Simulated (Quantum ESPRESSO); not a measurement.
## WS2: band-structure run (part 1 of 2)

- system: WS2 (P-6m2, 3 atoms in the cell)
- method: Kohn-Sham DFT of a periodic cell, AM05, spin-orbit coupling, PseudoDojo 0.4 FR PBE standard, no spin polarisation (Quantum ESPRESSO 7.5)

The structure derives from a Materials Project entry.

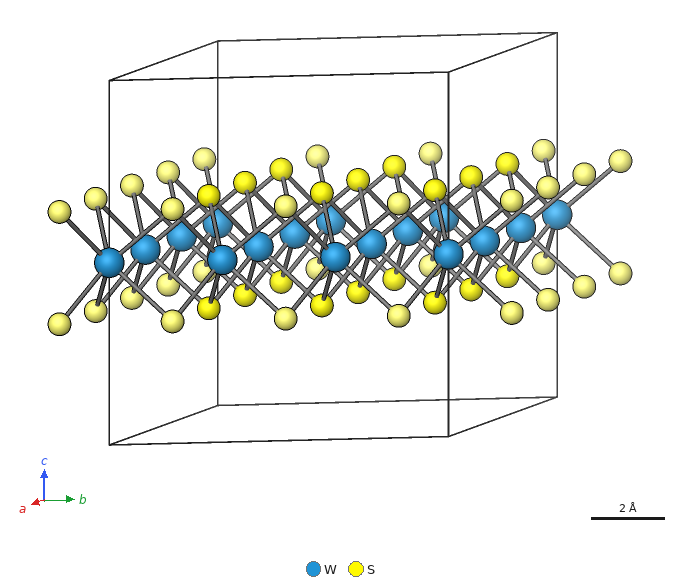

Figure 1. The structure (ball-and-stick view of the 3 × 3 repeat of the cell, with the vacuum cut short, seen slightly off an axis; neighbours outside the cell are drawn fainter). An atom can appear more than once, as a periodic image.

Input file:
```
&CONTROL
  calculation = 'scf'
  prefix = 'pwscf'
  outdir = './tmp'
  pseudo_dir = './pseudo'
  tprnfor = .true.
  tstress = .true.
  disk_io = 'low'
/
&SYSTEM
  ibrav = 0
  A = 3.18351636
  nat = 3
  ntyp = 2
  ecutwfc = 74
  nbnd = 40
  input_dft = 'XC-000I-000I-120L-135L-000I-000I'
  occupations = 'smearing'
  smearing = 'fd'
  degauss = 0.00367493
  noncolin = .true.
  lspinorb = .true.
/
&ELECTRONS
  conv_thr = 6d-10
  electron_maxstep = 120
  mixing_beta = 0.5
/
ATOMIC_SPECIES
W    183.8400 W.upf
S     32.0600 S.upf
CELL_PARAMETERS alat
   0.9999999985    0.0000000000    0.0000000000
  -0.4999999992    0.8660254025    0.0000000000
   0.0000000000    0.0000000000    5.3244827333
ATOMIC_POSITIONS alat
W      0.0000000000    0.0000000000    0.0000000000
S     -0.0000000001    0.5773502683    0.4898551269
S     -0.0000000001    0.5773502683    4.8346276064
K_POINTS automatic
10 10 2 0 0 0
```

File bands.in:
```
&CONTROL
  calculation = 'bands'
  prefix = 'pwscf'
  outdir = './tmp'
  pseudo_dir = './pseudo'
  disk_io = 'low'
  verbosity = 'high'
/
&SYSTEM
  ibrav = 0
  A = 3.18351636
  nat = 3
  ntyp = 2
  ecutwfc = 74
  nbnd = 40
  input_dft = 'XC-000I-000I-120L-135L-000I-000I'
  occupations = 'smearing'
  smearing = 'fd'
  degauss = 0.00367493
  noncolin = .true.
  lspinorb = .true.
/
&ELECTRONS
  conv_thr = 1d-08
  electron_maxstep = 120
  mixing_beta = 0.5
  diago_full_acc = .true.
/
ATOMIC_SPECIES
W    183.8400 W.upf
S     32.0600 S.upf
CELL_PARAMETERS alat
   0.9999999985    0.0000000000    0.0000000000
  -0.4999999992    0.8660254025    0.0000000000
   0.0000000000    0.0000000000    5.3244827333
ATOMIC_POSITIONS alat
W      0.0000000000    0.0000000000    0.0000000000
S     -0.0000000001    0.5773502683    0.4898551269
S     -0.0000000001    0.5773502683    4.8346276064
K_POINTS crystal
60
 0.0000000000  0.0000000000  0.0000000000 1
 0.0555555556  0.0000000000  0.0000000000 1
 0.1111111111  0.0000000000  0.0000000000 1
 0.1666666667  0.0000000000  0.0000000000 1
 0.2222222222  0.0000000000  0.0000000000 1
 0.2777777778  0.0000000000  0.0000000000 1
 0.3333333333  0.0000000000  0.0000000000 1
 0.3888888889  0.0000000000  0.0000000000 1
 0.4444444444  0.0000000000  0.0000000000 1
 0.5000000000  0.0000000000  0.0000000000 1
 0.4666666667  0.0666666667  0.0000000000 1
 0.4333333333  0.1333333333  0.0000000000 1
 0.4000000000  0.2000000000  0.0000000000 1
 0.3666666667  0.2666666667  0.0000000000 1
 0.3333333333  0.3333333333  0.0000000000 1
 0.3030303030  0.3030303030  0.0000000000 1
 0.2727272727  0.2727272727  0.0000000000 1
 0.2424242424  0.2424242424  0.0000000000 1
 0.2121212121  0.2121212121  0.0000000000 1
 0.1818181818  0.1818181818  0.0000000000 1
 0.1515151515  0.1515151515  0.0000000000 1
 0.1212121212  0.1212121212  0.0000000000 1
 0.0909090909  0.0909090909  0.0000000000 1
 0.0606060606  0.0606060606  0.0000000000 1
 0.0303030303  0.0303030303  0.0000000000 1
 0.0000000000  0.0000000000  0.0000000000 1
 0.0000000000  0.0000000000  0.5000000000 1
 0.0500000000  0.0000000000  0.5000000000 1
 0.1000000000  0.0000000000  0.5000000000 1
 0.1500000000  0.0000000000  0.5000000000 1
 0.2000000000  0.0000000000  0.5000000000 1
 0.2500000000  0.0000000000  0.5000000000 1
 0.3000000000  0.0000000000  0.5000000000 1
 0.3500000000  0.0000000000  0.5000000000 1
 0.4000000000  0.0000000000  0.5000000000 1
 0.4500000000  0.0000000000  0.5000000000 1
 0.5000000000  0.0000000000  0.5000000000 1
 0.4722222222  0.0555555556  0.5000000000 1
 0.4444444444  0.1111111111  0.5000000000 1
 0.4166666667  0.1666666667  0.5000000000 1
 0.3888888889  0.2222222222  0.5000000000 1
 0.3611111111  0.2777777778  0.5000000000 1
 0.3333333333  0.3333333333  0.5000000000 1
 0.3076923077  0.3076923077  0.5000000000 1
 0.2820512821  0.2820512821  0.5000000000 1
 0.2564102564  0.2564102564  0.5000000000 1
 0.2307692308  0.2307692308  0.5000000000 1
 0.2051282051  0.2051282051  0.5000000000 1
 0.1794871795  0.1794871795  0.5000000000 1
 0.1538461538  0.1538461538  0.5000000000 1
 0.1282051282  0.1282051282  0.5000000000 1
 0.1025641026  0.1025641026  0.5000000000 1
 0.0769230769  0.0769230769  0.5000000000 1
 0.0512820513  0.0512820513  0.5000000000 1
 0.0256410256  0.0256410256  0.5000000000 1
 0.0000000000  0.0000000000  0.5000000000 1
 0.5000000000  0.0000000000  0.5000000000 1
 0.5000000000  0.0000000000  0.0000000000 1
 0.3333333333  0.3333333333  0.0000000000 1
 0.3333333333  0.3333333333  0.5000000000 1
```

Hardware: 1 thread of INTEL XEON PLATINUM @ 2.10GHz (Emerald Rapids), 24 GiB of memory available, shared host.

Launched with:
```bash
OMP_NUM_THREADS=1 pw.x -in pw.in > pw.out
OMP_NUM_THREADS=1 pw.x -in bands.in > bands.out
```

Log:
```
This program is part of the open-source Quantum ESPRESSO suite
     for quantum simulation of materials; please cite
         "P. Giannozzi et al., J. Phys.:Condens. Matter 21 395502 (2009);
         "P. Giannozzi et al., J. Phys.:Condens. Matter 29 465901 (2017);
         "P. Giannozzi et al., J. Chem. Phys. 152 154105 (2020);
          URL
     in publications or presentations arising from this work. More details at

     IMPORTANT: XC functional enforced from input :
     Exchange-correlation= XC-000I-000I-120L-135L-000I-000I
                           (   0   0 120 135   0   0   0)
     Any further DFT definition will be discarded
     Please, verify this is what you really want

     Message from routine setup:
     using ibrav=0 with symmetry is DISCOURAGED, use correct ibrav instead

     G-vector sticks info
     --------------------
     sticks:   dense  smooth     PW     G-vecs:    dense   smooth      PW
     Sum         745     745    211                86539    86539   13433

     Using Slab Decomposition

     bravais-lattice index     =            0
     lattice parameter (alat)  =       6.0160  a.u.
     unit-cell volume          =    1003.9820 (a.u.)^3
     number of atoms/cell      =            3
     number of atomic types    =            2
     number of electrons       =        26.00
     number of Kohn-Sham states=           40
     kinetic-energy cutoff     =      74.0000  Ry
     charge density cutoff     =     296.0000  Ry
     scf convergence threshold =      6.0E-10
     mixing beta               =       0.5000
     number of iterations used =            8  plain     mixing
     Exchange-correlation= XC-000I-000I-120L-135L-000I-000I
                           (   0   0 120 135   0   0   0)
     Non magnetic calculation with spin-orbit

     celldm(1)=   6.015974  celldm(2)=   0.000000  celldm(3)=   0.000000
     celldm(4)=   0.000000  celldm(5)=   0.000000  celldm(6)=   0.000000

     crystal axes: (cart. coord. in units of alat)
               a(1) = (   1.000000   0.000000   0.000000 )
               a(2) = (  -0.500000   0.866025   0.000000 )
               a(3) = (   0.000000   0.000000   5.324483 )

     reciprocal axes: (cart. coord. in units 2 pi/alat)
               b(1) = (  1.000000  0.577350 -0.000000 )
               b(2) = (  0.000000  1.154701  0.000000 )
               b(3) = (  0.000000 -0.000000  0.187812 )

     PseudoPot. # 1 for W  read from file:
     W.upf
     Pseudo is Norm-conserving + core correction, Zval = 14.0
     Generated using ONCVPSP code by D. R. Hamann
     Using radial grid of 1396 points, 14 beta functions with:
                l(1) =   0
                l(2) =   0
                l(3) =   1
                l(4) =   1
                l(5) =   1
                l(6) =   1
                l(7) =   2
                l(8) =   2
                l(9) =   2
               l(10) =   2
               l(11) =   3
               l(12) =   3
               l(13) =   3
               l(14) =   3

     PseudoPot. # 2 for S  read from file:
     S.upf
     Pseudo is Norm-conserving + core correction, Zval =  6.0
     Generated using ONCVPSP code by D. R. Hamann
     Using radial grid of 1146 points, 10 beta functions with:
                l(1) =   0
                l(2) =   0
                l(3) =   1
                l(4) =   1
                l(5) =   1
                l(6) =   1
                l(7) =   2
                l(8) =   2
                l(9) =   2
               l(10) =   2

     atomic species   valence    mass     pseudopotential
     W                14.00   183.84000     W ( 1.00)
     S                 6.00    32.06000     S ( 1.00)

     12 Sym. Ops. (no inversion) found

   Cartesian axes

     site n.     atom                  positions (alat units)
         1        W      tau(   1) = (   0.0000000   0.0000000   0.0000000  )
         2        S      tau(   2) = (  -0.0000000   0.5773503   0.4898551  )
         3        S      tau(   3) = (  -0.0000000   0.5773503   4.8346276  )

     number of k points=    28  Fermi-Dirac smearing, width (Ry)=  0.0037
                       cart. coord. in units 2pi/alat
        k(    1) = (   0.0000000   0.0000000   0.0000000), wk =   0.0050000
        k(    2) = (   0.0000000   0.0000000  -0.0939058), wk =   0.0050000
        k(    3) = (   0.0000000   0.1154701   0.0000000), wk =   0.0300000
        k(    4) = (   0.0000000   0.1154701  -0.0939058), wk =   0.0300000
        k(    5) = (   0.0000000   0.2309401   0.0000000), wk =   0.0300000
        k(    6) = (   0.0000000   0.2309401  -0.0939058), wk =   0.0300000
        k(    7) = (   0.0000000   0.3464102   0.0000000), wk =   0.0300000
        k(    8) = (   0.0000000   0.3464102  -0.0939058), wk =   0.0300000
        k(    9) = (   0.0000000   0.4618802   0.0000000), wk =   0.0300000
        k(   10) = (   0.0000000   0.4618802  -0.0939058), wk =   0.0300000
        k(   11) = (   0.0000000  -0.5773503   0.0000000), wk =   0.0150000
        k(   12) = (   0.0000000  -0.5773503  -0.0939058), wk =   0.0150000
        k(   13) = (   0.1000000   0.1732051   0.0000000), wk =   0.0300000
        k(   14) = (   0.1000000   0.1732051  -0.0939058), wk =   0.0300000
        k(   15) = (   0.1000000   0.2886751   0.0000000), wk =   0.0600000
        k(   16) = (   0.1000000   0.2886751  -0.0939058), wk =   0.0600000
        k(   17) = (   0.1000000   0.4041452   0.0000000), wk =   0.0600000
        k(   18) = (   0.1000000   0.4041452  -0.0939058), wk =   0.0600000
        k(   19) = (   0.1000000   0.5196152   0.0000000), wk =   0.0600000
        k(   20) = (   0.1000000   0.5196152  -0.0939058), wk =   0.0600000
        k(   21) = (   0.2000000   0.3464102   0.0000000), wk =   0.0300000
        k(   22) = (   0.2000000   0.3464102  -0.0939058), wk =   0.0300000
        k(   23) = (   0.2000000   0.4618802   0.0000000), wk =   0.0600000
        k(   24) = (   0.2000000   0.4618802  -0.0939058), wk =   0.0600000
        k(   25) = (   0.2000000   0.5773503   0.0000000), wk =   0.0300000
        k(   26) = (   0.2000000   0.5773503  -0.0939058), wk =   0.0300000
        k(   27) = (   0.3000000   0.5196152   0.0000000), wk =   0.0300000
        k(   28) = (   0.3000000   0.5196152  -0.0939058), wk =   0.0300000

     Dense  grid:    86539 G-vectors     FFT dimensions: (  36,  36, 180)

     WARNING: libxc functional with ID  120 depends
      on external parameters: check the user_guide of
      QE if you need to modify them or to check their
      default values.

     WARNING: libxc functional with ID  135 depends
      on external parameters: check the user_guide of
      QE if you need to modify them or to check their
      default values.

     Initial potential from superposition of free atoms

     starting charge      25.9994, renormalised to      26.0000

     negative rho (up, down):  1.928E-05 0.000E+00
     Starting wfcs are   36 randomized atomic wfcs +    4 random wfcs

     Self-consistent Calculation

     iteration #  1     ecut=    74.00 Ry     beta= 0.50
     Davidson diagonalization with overlap
     ethr =  1.00E-02,  avg # of iterations =  8.1

     Threshold (ethr) on eigenvalues was too large:
     Diagonalizing with lowered threshold

     Davidson diagonalization with overlap
     ethr =  2.97E-04,  avg # of iterations =  6.2

     negative rho (up, down):  6.799E-06 0.000E+00

     total energy              =    -195.76232628 Ry
     estimated scf accuracy    <       0.09042927 Ry

     iteration #  2     ecut=    74.00 Ry     beta= 0.50
     Davidson diagonalization with overlap
     ethr =  3.48E-04,  avg # of iterations =  3.9

     negative rho (up, down):  1.875E-06 0.000E+00

     total energy              =    -195.77672199 Ry
     estimated scf accuracy    <       0.00684602 Ry

     iteration #  3     ecut=    74.00 Ry     beta= 0.50
     Davidson diagonalization with overlap
     ethr =  2.63E-05,  avg # of iterations =  8.5

     negative rho (up, down):  9.773E-07 0.000E+00

     total energy              =    -195.77660343 Ry
     estimated scf accuracy    <       0.00565344 Ry

     iteration #  4     ecut=    74.00 Ry     beta= 0.50
     Davidson diagonalization with overlap
     ethr =  2.17E-05,  avg # of iterations =  5.5

     negative rho (up, down):  2.503E-08 0.000E+00

     total energy              =    -195.77763781 Ry
     estimated scf accuracy    <       0.00144702 Ry

     iteration #  5     ecut=    74.00 Ry     beta= 0.50
     Davidson diagonalization with overlap
     c_bands:  2 eigenvalues not converged
     ethr =  5.57E-06,  avg # of iterations =  9.5

     total energy              =    -195.77779695 Ry
     estimated scf accuracy    <       0.00002729 Ry

     iteration #  6     ecut=    74.00 Ry     beta= 0.50
     Davidson diagonalization with overlap
     ethr =  1.05E-07,  avg # of iterations =  6.9

     total energy              =    -195.77780826 Ry
     estimated scf accuracy    <       0.00000379 Ry

     iteration #  7     ecut=    74.00 Ry     beta= 0.50
     Davidson diagonalization with overlap
     ethr =  1.46E-08,  avg # of iterations =  3.9

     total energy              =    -195.77780909 Ry
     estimated scf accuracy    <       0.00000023 Ry

     iteration #  8     ecut=    74.00 Ry     beta= 0.50
     Davidson diagonalization with overlap
     ethr =  8.71E-10,  avg # of iterations =  3.8

     total energy              =    -195.77780915 Ry
     estimated scf accuracy    <       0.00000003 Ry

     iteration #  9     ecut=    74.00 Ry     beta= 0.50
     Davidson diagonalization with overlap
     ethr =  1.01E-10,  avg # of iterations =  3.6

     total energy              =    -195.77780916 Ry
     estimated scf accuracy    <          8.6E-10 Ry

     iteration # 10     ecut=    74.00 Ry     beta= 0.50
     Davidson diagonalization with overlap
     ethr =  3.29E-12,  avg # of iterations =  4.0

     End of self-consistent calculation

          k = 0.0000 0.0000 0.0000 ( 10809 PWs)   bands (ev):

   -73.2330 -73.2330 -44.6677 -44.6677 -35.0050 -35.0050 -34.8503 -34.8503
   -14.4691 -14.4691 -12.7733 -12.7733  -6.0655  -6.0655  -2.7356  -2.7356
    -2.4755  -2.4755  -1.7377  -1.7377  -1.4451  -1.4451  -1.2305  -1.2305
     0.3375   0.3375   3.1242   3.1242   3.1882   3.1882   3.4703   3.4703
     3.4922   3.4922   5.3221   5.3221   5.8550   5.8550   5.9832   5.9832

          k = 0.0000 0.0000-0.0939 ( 10780 PWs)   bands (ev):

   -73.2330 -73.2330 -44.6677 -44.6677 -35.0050 -35.0050 -34.8503 -34.8503
   -14.4691 -14.4691 -12.7733 -12.7733  -6.0655  -6.0655  -2.7356  -2.7356
    -2.4755  -2.4755  -1.7377  -1.7377  -1.4451  -1.4451  -1.2305  -1.2305
     0.3375   0.3375   3.1242   3.1242   3.1882   3.1882   3.4703   3.4703
     3.4922   3.4922   5.3600   5.3600   5.6868   5.6868   6.1288   6.1288

          k = 0.0000 0.1155 0.0000 ( 10789 PWs)   bands (ev):
```

Run time: the AM05 band structure with spin-orbit coupling behind this (3 atoms in its input) took 16 min (wall time) on one thread of Intel Xeon Platinum 8581C (Emerald Rapids). The machine was shared with other jobs, which can slow a run.
